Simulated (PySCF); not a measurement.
# SeO2 (selenium dioxide) at revPBE/def2-TZVPP

What is the vertical singlet–triplet gap of SeO2 (selenium dioxide) at revPBE/def2-TZVPP? 

Program for the calculation: PySCF 2.14.0.

1 further run of the same task is left out (set aside as unsound or not needed).

**The experiment to reproduce.**

From NIST CCCBDB, for the gas: dipole moment 2.62 D.

The results are compared with them further down.

## Step 1: The molecule

SeO2: 3 atoms, total charge 0, spin state singlet. SMILES: `O=[Se]=O`. The shape is that of a PBE0-D4/def2-TZVP optimisation.

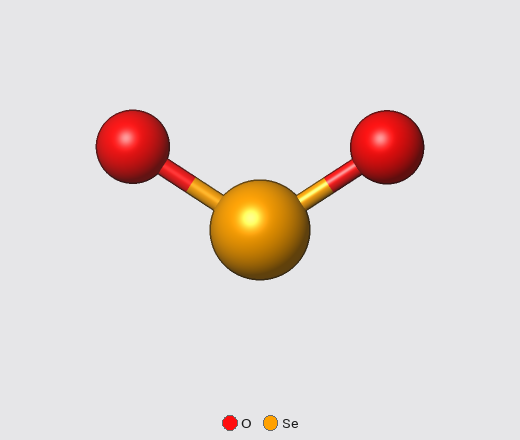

Viewed from a chosen angle; oxygen red, selenium orange.

## Step 2: The energy at revPBE/def2-TZVPP

input.py

```python
# selenium dioxide
from pyscf import gto, dft

molecule = gto.Mole()
molecule.atom = '''
O        0.450000      -1.291360       0.094840
Se      -0.515880      -0.067700      -0.261270
O        0.065880       1.359070       0.166440
'''
molecule.max_memory = 1860
molecule.verbose = 3
molecule.basis = 'def2-tzvpp'
molecule.charge = 0
molecule.spin = 0
molecule.build()

myscf = dft.RKS(molecule)
myscf.xc = 'revpbe'
myscf.conv_tol = 1e-10
myscf.grids.level = 5
myscf.kernel()
if not myscf.converged:
    myscf = myscf.newton().run(myscf.mo_coeff, myscf.mo_occ)

energy = myscf.e_tot
print('E(%s) = %.9f' % ('REVPBE', energy))
```

Started as:

```bash
$ OMP_NUM_THREADS=1 python input.py
```

The log of the run:

```text
converged SCF energy = -2551.77672656708
E(REVPBE) = -2551.776726567
```

Wall time 15 s (1 thread of Arm Neoverse V1, shared host); peak memory 0.57 GiB.

## Step 3: The triplet at the same level

run.py

```python
from pyscf import gto, dft

molecule = gto.Mole()
molecule.atom = [
    ('O', (0.450000, -1.291360, 0.094840)),
    ('Se', (-0.515880, -0.067700, -0.261270)),
    ('O', (0.065880, 1.359070, 0.166440)),
]
molecule.max_memory = 1860
molecule.spin = 2
molecule.verbose = 3
molecule.basis = 'def2-tzvpp'
molecule.charge = 0
molecule.build()

mf = dft.UKS(molecule)
mf.xc = 'revpbe'
mf.grids.level = 5
mf.conv_tol = 1e-10
mf.kernel()
if not mf.converged:
    mf = mf.newton().run(mf.mo_coeff, mf.mo_occ)

e_tot = mf.e_tot
print(f'total energy: {e_tot:.8f} hartree')
```

Started as:

```bash
$ OMP_NUM_THREADS=1 python run.py
```

The log of the run:

```text
WARN: HOMO -0.180829441837922 >= LUMO -0.341140921033819

WARN: HOMO -0.0881176559000963 >= LUMO -0.112614276024086

WARN: HOMO -0.186187413552574 >= LUMO -0.267961144753221

WARN: HOMO -0.187813897337115 >= LUMO -0.26125952102367

WARN: HOMO -0.189035393794065 >= LUMO -0.265578439004315

WARN: HOMO -0.186947052878793 >= LUMO -0.26336758020201

WARN: HOMO -0.18727903792842 >= LUMO -0.263608269831752

WARN: HOMO -0.188156180258559 >= LUMO -0.264290449146839

WARN: HOMO -0.187987660316971 >= LUMO -0.264067937211195

WARN: HOMO -0.187987892412458 >= LUMO -0.264050102962931

WARN: HOMO -0.188000969736223 >= LUMO -0.264060098553412

WARN: HOMO -0.188000198080125 >= LUMO -0.264059380367785

WARN: HOMO -0.187999925760579 >= LUMO -0.264058795742245

converged SCF energy = -2551.68791829554  <S^2> = 2.0073261  2S+1 = 3.0048801
total energy: -2551.68791830 hartree
```

It took 26 s on 1 thread of Arm Neoverse V1, shared host; peak memory 0.59 GiB.

## Step 4: Summary of results

Level: revPBE/def2-TZVPP.

```
                                        quantity           value
                           singlet: total energy  -2551.77673 Eh
                          singlet: dipole moment          2.55 D
                            singlet: HOMO energy        -7.49 eV
                            singlet: LUMO energy        -4.72 eV
                          singlet: HOMO–LUMO gap         2.76 eV
                           triplet: total energy  -2551.68792 Eh
                          triplet: dipole moment          1.79 D
     triplet: HOMO energy (highest over α and β)        -5.12 eV
                                   triplet: ⟨S²⟩           2.007
vertical energy of the triplet above the singlet        2.417 eV
```

**Reading.** At this shape the triplet lies 2.42 eV (56 kcal/mol) above the singlet. At revPBE/def2-TZVPP: The measured dipole moment is 2.62 D (NIST CCCBDB); the computed value is 0.07 D (2.6 %) too low.
